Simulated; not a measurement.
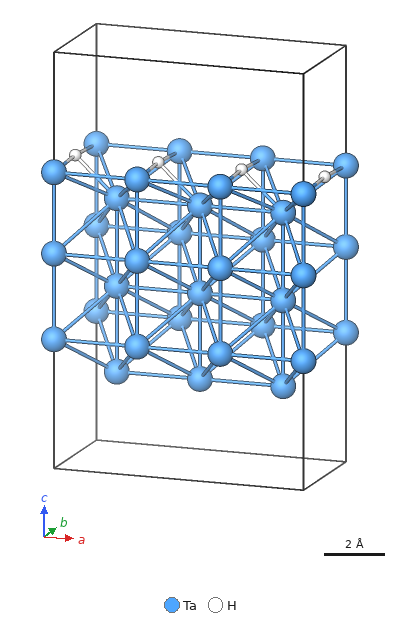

Figure 1. The structure as given in the input (ball-and-stick view of the 3 × 1 repeat of the cell, with the vacuum cut short, seen slightly off an axis).

Ta6H: single-point calculation

Ta6H (slab, 7 atoms in the cell), computed with DFT, PBEsol, plane waves, PAW, no spin polarisation.

The structure derives from an entry of the Crystallography Open Database. Figures and captions count atoms from 1; the log counts them from 0 in places.

### The input
```yaml
crystal:
  lattice:
    - [2.9525883356, 0.0, 0.0]
    - [0.0, 4.1755904683, 0.0]
    - [0.0, 0.0, 26.381470839]
  atoms:
    - { symbol: Ta, position: [0.5, 0.5, 0.322195834] }
    - { symbol: Ta, position: [0.0, 0.0, 0.3781553435] }
    - { symbol: Ta, position: [0.5, 0.5, 0.434114853] }
    - { symbol: Ta, position: [0.0, 0.0, 0.4899563624] }
    - { symbol: Ta, position: [0.5, 0.5, 0.5485291885] }
    - { symbol: Ta, position: [0.0, 0.0, 0.5961385882] }
    - { symbol: H, position: [0.0, 0.5, 0.6000430775] }
basis:
  ecutwfc: 420
kpoints:
  mp_grid: { grid: [10, 7, 1] }
hamiltonian:
  xc: pbesol
scf:
  occupations: { method: gaussian, width: 0.1 }
  mixing: { preconditioner: local_kerker }
output:
  forces: true
  eigenvalues: true
efield:
  axis: 3
  dipole_correction: true
  ramp_width: 0.04
```

Machine: 4 threads of Intel Xeon @ 2.50GHz (Skylake/Cascade Lake), 189 GiB of memory available, shared host.

Launched with:
```bash
dft run input.yaml --threads 4 --pin off --max-ram 10240MiB --backend cpu --events-out ev --progress --plain --runs-dir out
```

### The program's output
```
Engine: dft, x86_64-unknown-linux-gnu
Pseudopotentials: kind: paw
Pseudopotential: Ta, paw, valence charge 13, recommended cutoff 420 eV (normal), Ta.paw
Pseudopotential: H, paw, valence charge 1, recommended cutoff 420 eV (normal), H.paw
Functional definition: PBEsol
  exchange = pbesol_x
  correlation = pbesol_c
Crystal: 7 atoms, lattice volume = 325.252 Å³
Basis set: ecut = 420 eV, 6313 PW (Γ), exchange–correlation on 40×60×360 points (8 copies of the dense FFT grid, shifted against one another)
Bands: 48, of which v1, the nominal top of the filled ones, is band 40 counted from 1 (39 counted from 0)
Symmetry: 4 space group operations
Space group: Pmm2 (ITA 25), of the structure as read, at distance tolerance 6.9e-5 Å
k-points: 24 of 70
Non-local potential: Ta, projectors of the file, l = 0: 3, l = 1: 2, l = 2: 2, l = 3: 1
Non-local potential: H, projectors of the file, l = 0: 2, l = 1: 1
PAW form: soft (Blöchl's): semilocal exchange-correlation on the pseudo side does not see the compensation charge
PAW frozen core: Ta, regenerated for the run's functional, and the local potential with it (the file was generated under x = pbe(κ = 0.804, μ = 0.2195149727645171), c = pbe(β = 0.06672455060314922))
PAW one-centre angular grid: Ta, 590 points (default); XC on 64 Gauss nodes
PAW one-centre angular grid: H, 110 points (default); XC on 64 Gauss nodes
Initial density: superposition of atomic densities (neutral atoms: chi_scale 0, normalization atom), corrected by the library's trained network
Initial wavefunctions: pseudopotential atomic-orbital guess
Functional: x = pbesol(κ = 0.804, μ = 0.12345679012345678), c = pbesol(β = 0.046)
SCF iter   1: F=—  HF=-58849.674934 eV  |F-HF|=—  |Δ(HF+E_count)|=         —  Δρ=8.19e-3  dr2=6.68e0  ethr=1.77e-3  p=-0.017 e·Å  D=-9.64e-3 V/Å  ΔV_dip=0.25 eV  dr2_dipole=2.60e0  V_vac-E_F(+/−)=4.32/4.07 eV  ⟨swp⟩=9.7  Hψ=5712  notcnv=0
efield: sawtooth ramp at fractional position 0.9411 (placed from the atoms, in the widest stretch of the axis that holds none; the zero of the levels goes with the place), width 0.0400; the density the first Hamiltonian is built on has a dipole p = -0.017 e·Å; the dipole correction subtracts the counter field D = -9.64e-3 V/Å, which shifts the + side's vacuum level by +0.25 eV against the − side's; the planar-averaged density in the ramp window peaks in size at 1.3e-5 e/Å³
SCF iter   2: F=—  HF=-58910.646326 eV  |F-HF|=—  |Δ(HF+E_count)|=    6.10e1  Δρ=1.26e-1  dr2=3.31e3  ethr=1.77e-3  p=1.511 e·Å  D=8.40e-1 V/Å  ΔV_dip=-22.17 eV  dr2_dipole=2.52e3  V_vac-E_F(+/−)=-5.46/16.61 eV  ⟨swp⟩=24.1  Hψ=13156  notcnv=0  defer=61  κ⁻¹=1.0e0(r=1)
SCF iter   3: F=—  HF=-58851.183872 eV  |F-HF|=—  |Δ(HF+E_count)|=    5.95e1  Δρ=2.75e-2  dr2=1.21e2  ethr=1.77e-3  p=-0.249 e·Å  D=-1.39e-1 V/Å  ΔV_dip=3.66 eV  dr2_dipole=5.79e1  V_vac-E_F(+/−)=6.82/3.16 eV  ⟨swp⟩=12.0  Hψ=7048  notcnv=0  defer=48  κ⁻¹=5.2e-4(r=2)
SCF iter   4: F=—  HF=-58850.483150 eV  |F-HF|=—  |Δ(HF+E_count)|=   7.01e-1  Δρ=2.10e-2  dr2=6.90e1  ethr=1.77e-3  p=-0.220 e·Å  D=-1.22e-1 V/Å  ΔV_dip=3.23 eV  dr2_dipole=3.33e1  V_vac-E_F(+/−)=7.00/3.78 eV  ⟨swp⟩=4.8  Hψ=1670  notcnv=0  defer=53  κ⁻¹=1.6e-6(r=3)
SCF iter   5: F=—  HF=-58849.864626 eV  |F-HF|=—  |Δ(HF+E_count)|=   6.19e-1  Δρ=8.79e-3  dr2=1.31e1  ethr=1.77e-3  p=-0.259 e·Å  D=-1.44e-1 V/Å  ΔV_dip=3.80 eV  dr2_dipole=7.11e0  V_vac-E_F(+/−)=8.69/4.90 eV  ⟨swp⟩=6.5  Hψ=2085  notcnv=0  defer=53  κ⁻¹=5.9e-7(r=4)
SCF iter   6: F=—  HF=-58849.720151 eV  |F-HF|=—  |Δ(HF+E_count)|=   1.44e-1  Δρ=3.03e-3  dr2=1.79e0  ethr=1.77e-3  p=-0.278 e·Å  D=-1.54e-1 V/Å  ΔV_dip=4.08 eV  dr2_dipole=1.24e0  V_vac-E_F(+/−)=8.90/4.85 eV  ⟨swp⟩=5.0  Hψ=1714  notcnv=0  defer=53  κ⁻¹=5.9e-7(r=5)
SCF iter   7: F=—  HF=-58849.650644 eV  |F-HF|=—  |Δ(HF+E_count)|=   6.95e-2  Δρ=1.36e-3  dr2=2.19e-1  ethr=1.77e-3  p=-0.239 e·Å  D=-1.33e-1 V/Å  ΔV_dip=3.51 eV  dr2_dipole=1.35e-1  V_vac-E_F(+/−)=7.96/4.48 eV  ⟨swp⟩=3.5  Hψ=1457  notcnv=0  defer=40  κ⁻¹=4.4e-7(r=6)
SCF iter   8: F=—  HF=-58849.605727 eV  |F-HF|=—  |Δ(HF+E_count)|=   4.49e-2  Δρ=1.29e-3  dr2=2.34e-1  ethr=2.77e-4  p=-0.193 e·Å  D=-1.08e-1 V/Å  ΔV_dip=2.84 eV  dr2_dipole=1.76e-1  V_vac-E_F(+/−)=6.86/4.05 eV  ⟨swp⟩=2.7  Hψ=1496  notcnv=0  defer=38  κ⁻¹=1.1e-7(r=7)
SCF iter   9: F=—  HF=-58849.595210 eV  |F-HF|=—  |Δ(HF+E_count)|=   1.05e-2  Δρ=1.30e-3  dr2=1.33e-1  ethr=2.77e-4  p=-0.174 e·Å  D=-9.69e-2 V/Å  ΔV_dip=2.56 eV  dr2_dipole=1.02e-3  V_vac-E_F(+/−)=6.54/4.00 eV  ⟨swp⟩=1.3  Hψ=1142  notcnv=0  defer=36  κ⁻¹=3.0e-8(r=8)
SCF iter  10: F=—  HF=-58849.584631 eV  |F-HF|=—  |Δ(HF+E_count)|=   1.06e-2  Δρ=1.14e-3  dr2=1.07e-1  ethr=1.68e-4  p=-0.149 e·Å  D=-8.28e-2 V/Å  ΔV_dip=2.18 eV  dr2_dipole=8.27e-4  V_vac-E_F(+/−)=6.10/3.94 eV  ⟨swp⟩=1.6  Hψ=1197  notcnv=0  defer=37  κ⁻¹=1.6e-8(r=8)
SCF iter  11: F=—  HF=-58849.582035 eV  |F-HF|=—  |Δ(HF+E_count)|=   2.60e-3  Δρ=1.12e-3  dr2=1.05e-1  ethr=1.35e-4  p=-0.141 e·Å  D=-7.82e-2 V/Å  ΔV_dip=2.06 eV  dr2_dipole=6.03e-5  V_vac-E_F(+/−)=5.98/3.94 eV  ⟨swp⟩=1.3  Hψ=1160  notcnv=0  defer=36  κ⁻¹=7.5e-7(r=8)
SCF iter  12: F=—  HF=-58849.562101 eV  |F-HF|=—  |Δ(HF+E_count)|=   1.99e-2  Δρ=7.80e-4  dr2=5.13e-2  ethr=1.33e-4  p=0.001 e·Å  D=7.79e-4 V/Å  ΔV_dip=-0.02 eV  dr2_dipole=1.91e-2  V_vac-E_F(+/−)=3.83/3.85 eV  ⟨swp⟩=2.4  Hψ=1343  notcnv=0  defer=36  κ⁻¹=2.7e-7(r=8)
SCF iter  13: F=—  HF=-58849.561899 eV  |F-HF|=—  |Δ(HF+E_count)|=   2.02e-4  Δρ=6.35e-4  dr2=4.57e-2  ethr=6.49e-5  p=-0.001 e·Å  D=-2.81e-4 V/Å  ΔV_dip=0.01 eV  dr2_dipole=2.00e-2  V_vac-E_F(+/−)=3.84/3.83 eV  ⟨swp⟩=2.1  Hψ=1275  notcnv=0  defer=37  κ⁻¹=1.1e-6(r=8)
SCF iter  14: F=—  HF=-58849.561221 eV  |F-HF|=—  |Δ(HF+E_count)|=   6.79e-4  Δρ=1.96e-4  dr2=3.71e-4  ethr=5.78e-5  p=0.002 e·Å  D=1.09e-3 V/Å  ΔV_dip=-0.03 eV  dr2_dipole=3.26e-8  V_vac-E_F(+/−)=3.83/3.86 eV  ⟨swp⟩=1.3  Hψ=1141  notcnv=0  defer=35  κ⁻¹=4.8e-6(r=8)
SCF iter  15: F=—  HF=-58849.561285 eV  |F-HF|=—  |Δ(HF+E_count)|=   6.41e-5  Δρ=2.41e-4  dr2=9.10e-3  ethr=4.69e-7  p=-0.001 e·Å  D=-5.12e-4 V/Å  ΔV_dip=0.01 eV  dr2_dipole=4.30e-3  V_vac-E_F(+/−)=3.82/3.80 eV  ⟨swp⟩=3.3  Hψ=1668  notcnv=0  defer=35  κ⁻¹=2.9e-5(r=8)
SCF iter  16: F=—  HF=-58849.561173 eV  |F-HF|=—  |Δ(HF+E_count)|=   1.12e-4  Δρ=4.18e-5  dr2=1.70e-5  ethr=4.69e-7  p=-0.003 e·Å  D=-1.51e-3 V/Å  ΔV_dip=0.04 eV  dr2_dipole=8.02e-6  V_vac-E_F(+/−)=3.85/3.81 eV  ⟨swp⟩=2.1  Hψ=1302  notcnv=0  defer=35  κ⁻¹=1.6e-5(r=8)
SCF iter  17: F=—  HF=-58849.561212 eV  |F-HF|=—  |Δ(HF+E_count)|=   3.92e-5  Δρ=3.69e-5  dr2=1.80e-4  ethr=2.15e-8  p=-0.002 e·Å  D=-1.08e-3 V/Å  ΔV_dip=0.03 eV  dr2_dipole=8.64e-5  V_vac-E_F(+/−)=3.84/3.81 eV  ⟨swp⟩=2.5  Hψ=1594  notcnv=0  defer=34  κ⁻¹=1.4e-5(r=8)
SCF iter  18: F=—  HF=-58849.561209 eV  |F-HF|=—  |Δ(HF+E_count)|=   2.71e-6  Δρ=7.79e-6  dr2=7.74e-7  ethr=2.15e-8  p=-0.002 e·Å  D=-1.05e-3 V/Å  ΔV_dip=0.03 eV  dr2_dipole=1.07e-7  V_vac-E_F(+/−)=3.84/3.82 eV  ⟨swp⟩=1.9  Hψ=1181  notcnv=0  defer=34  κ⁻¹=2.5e-6(r=8)
SCF iter  19: F=—  HF=-58849.561210 eV  |F-HF|=—  |Δ(HF+E_count)|=   6.93e-7  Δρ=5.45e-6  dr2=3.47e-6  ethr=9.80e-10  p=-0.002 e·Å  D=-1.09e-3 V/Å  ΔV_dip=0.03 eV  dr2_dipole=1.67e-6  V_vac-E_F(+/−)=3.84/3.81 eV  ⟨swp⟩=2.5  Hψ=1619  notcnv=0  defer=34  κ⁻¹=4.7e-7(r=8)
SCF iter  20: F=—  HF=-58849.561210 eV  |F-HF|=—  |Δ(HF+E_count)|=   3.81e-8  Δρ=2.90e-6  dr2=9.12e-7  ethr=9.80e-10  p=-0.002 e·Å  D=-1.12e-3 V/Å  ΔV_dip=0.03 eV  dr2_dipole=4.02e-7  V_vac-E_F(+/−)=3.84/3.81 eV  ⟨swp⟩=1.6  Hψ=1147  notcnv=0  defer=34  κ⁻¹=1.5e-7(r=8)
SCF iter  21: F=-58849.561210 eV  HF=-58849.561210 eV  |F-HF|=6.39e-9  |Δ(HF+E_count)|=   8.50e-8  Δρ=6.18e-7  dr2=6.85e-9  ethr=1.27e-10  p=-0.002 e·Å  D=-1.13e-3 V/Å  ΔV_dip=0.03 eV  dr2_dipole=2.56e-9  V_vac-E_F(+/−)=3.84/3.81 eV  ⟨swp⟩=22.1  Hψ=7794  notcnv=0
SCF 1 converged in 21 iterations: F = -58849.561210 eV  dr2 = 6.85e-9
  greatest PAW one-centre occupation: 1.000 electrons in one spin orbital (limit 2), on the Ta atom at site 4 (counted from 0), in its partial waves of l = 0
```

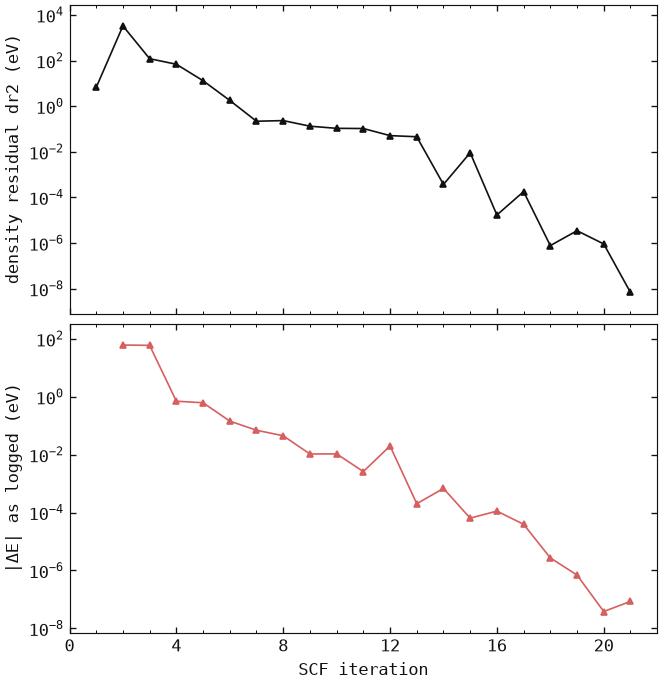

Figure 2. Convergence of the self-consistent field: density residual dr2 and size of the energy change against the SCF iteration. The residual falls unevenly and jumps up by a factor of two or more 4 times on the way down.

```
SCF converged after 21 iterations
Stability not checked: this state was not tested for a lower state beside it, because the mixer in use, unlike msr1, does not test its closes by its own steps (another_mixer; see scf.mixing.algorithm and scf.lower_state_search)
Free energy (F): -58849.561210 eV
Harris-Foulkes:  -58849.561210 eV  (|F-HF|=6.39e-9)
Internal energy: -58849.523764 eV  (E = F + TS)
E sigma→0 (E₀):  -58849.542487 eV
Entropy (-TS):   -0.037446 eV (-5.349 meV/atom)
Fermi energy:    3.899033 eV
Dipole field:    D = -0.001182 V/Å  (p = -0.002124 e·Å, saw-weighted, corrected)
Work function:   Φ+ = 3.8442 eV   Φ− = 3.8130 eV
Levels:          The Fermi level and band energies are counted from a zero that moves with the ramp; work functions are not
--- Per-component energies (eV) ---
  E_band       = -1811.240034
  E_kinetic    = 2201.078270
  E_local      = -92778.639254  (includes V_loc(G=0)·N_el)
  E_nonlocal   = 105.264715
  E_hartree    = 45288.052928
  E_xc         = -1304.506766
  E_vxc        = -1226.175006  (∫ρ·V_xc dr)
  E_paw        = -49634.060933  (= ΣΔE_a)
  E_vpaw       = -688.871424  (= ΣTr[D̂ρ^β])
  E_aug_tail   = -0.000232  (compensation charges beyond the density's cutoff)
  E_efield     = 0.000001  (sawtooth field / dipole correction)
  E_vefield    = 0.005295  (∫n·V_field dr)
  E_ewald      = 37272.005629
  E_core_change = 1.281879  (= ΣΔE_core)
  E_smearing   = -0.037446  (= −TS)
  E_closure    = -0.000000  (closes the sum)
  Σ components = -58849.561210   (vs F -58849.561210, Δ=0.00e0)
--- Forces (eV/Å), atoms counted from 1 ---
  atom   1  Ta     0.00000000    -0.00000000     1.53325268
  atom   2  Ta    -0.00000000     0.00000000    -1.64984210
  atom   3  Ta    -0.00000000     0.00000000     0.10881193
  atom   4  Ta    -0.00000000     0.00000000    -0.01118608
  atom   5  Ta     0.00000000    -0.00000000     0.00062489
  atom   6  Ta    -0.00000000     0.00000000     0.01687447
  atom   7  H     -0.00000000     0.00000000     0.00150280
  max |Σ_I F_I| component: 3.86e-5 eV/Å
--- Band table (eV; the first three rows and the last of 24) ---
  k-point 0: bands = ["-64.0585", "-63.9485", "-63.6536", "-63.6319", "-63.5472", "-63.4927", "-30.8493", "-30.7113", "-30.6980", "-30.6633", "-30.3989", "-30.3650", "-30.1840", "-30.1754", "-30.1721", "-30.1106", "-30.1040", "-29.9203", "-29.8578", "-29.8503", "-29.7643", "-29.7383", "-29.6658", "-29.6274", "-4.9016", "-3.3632", "-1.5813", "-0.5369", "0.1258", "0.6477", "0.7915", "1.2859", "1.9007", "2.6977", "3.0007", "3.3504", "3.5470", "3.6468", "3.8849", "3.9449", "4.3190", "4.7211", "4.7328", "4.7969", "4.9686", "5.7061", "5.8061", "6.2495"]
  k-point 1: bands = ["-64.0580", "-63.9466", "-63.6536", "-63.6306", "-63.5468", "-63.4970", "-30.8565", "-30.7588", "-30.6744", "-30.6453", "-30.5096", "-30.2801", "-30.1870", "-30.1722", "-30.1647", "-30.1222", "-30.0050", "-29.9130", "-29.9014", "-29.8591", "-29.7446", "-29.7372", "-29.6958", "-29.6431", "-4.6541", "-3.1356", "-1.4659", "-0.4881", "0.1800", "0.4544", "0.7925", "1.1255", "2.0405", "2.7414", "3.0466", "3.3354", "3.6108", "3.7069", "4.0573", "4.2776", "4.3760", "4.5712", "4.7386", "4.7477", "4.7758", "5.1723", "5.6629", "6.2147"]
  k-point 2: bands = ["-64.0569", "-63.9422", "-63.6543", "-63.6268", "-63.5442", "-63.5081", "-30.8706", "-30.8034", "-30.7163", "-30.6325", "-30.5203", "-30.3305", "-30.1581", "-30.1284", "-30.1192", "-30.0468", "-29.9477", "-29.9296", "-29.9166", "-29.8618", "-29.7576", "-29.7479", "-29.7279", "-29.6852", "-3.9923", "-2.4958", "-1.1845", "-0.4380", "-0.0243", "0.1686", "0.6568", "1.2297", "2.3812", "2.7928", "2.9542", "3.2405", "3.6961", "3.9938", "4.1337", "4.2945", "4.3652", "4.5204", "4.5961", "4.7898", "4.8746", "5.0089", "5.2312", "5.4457"]
  k-point 23: bands = ["-64.0228", "-63.9045", "-63.6199", "-63.5885", "-63.5005", "-63.4917", "-30.9699", "-30.8273", "-30.8197", "-30.7148", "-30.6221", "-30.6012", "-30.5364", "-30.4784", "-30.2631", "-30.2344", "-30.2040", "-30.1472", "-29.9996", "-29.9395", "-29.9026", "-29.8418", "-29.8316", "-29.7941", "-1.7698", "-0.4152", "-0.3646", "0.6934", "0.7608", "1.1907", "1.5036", "2.0213", "2.1052", "2.2947", "2.7974", "3.0835", "3.2515", "3.6513", "3.7296", "3.8280", "4.0268", "4.4248", "4.6213", "5.3293", "5.3487", "5.3612", "5.5011", "6.0043"]
```

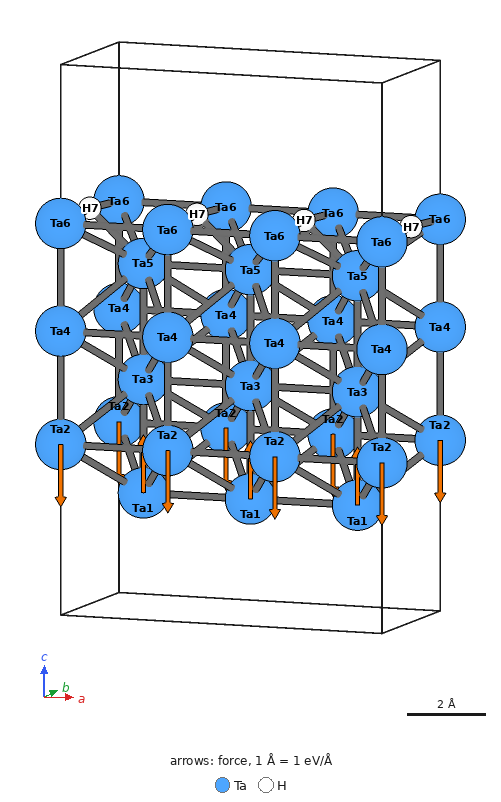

Figure 3. Forces on the atoms as orange arrows (ball-and-stick view of the 3 × 1 repeat of the cell, with the vacuum cut short, seen slightly off an axis; atoms are numbered from 1 in the order of the input); the smallest are left out. The largest act on Ta2 (1.65 eV/Å); Ta1 (1.53 eV/Å). The geometry is not a stationary point of this energy.

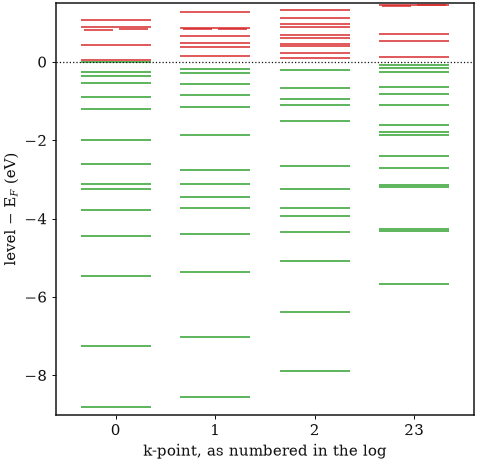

Figure 4. Kohn–Sham levels near the Fermi level (dotted) at the few k-points that the log prints; levels within 0.02 eV of each other stand side by side. The system is metallic on the full mesh.

### Results in brief

```csv
quantity,value
outcome,converged
electrons treated,79
free energy,−58849.5612 eV
Fermi energy,3.899 eV
gap on the k-point mesh,none (metallic)
largest force (length of the vector),1.650 eV/Å
wall time,42 s (CPU time 2.2 min)
peak memory,0.79 GiB
```

### Remarks

Settings chosen away from the usual ones: scf.mixing.preconditioner set to local_kerker. Spin–orbit coupling is left out, which matters for Ta.
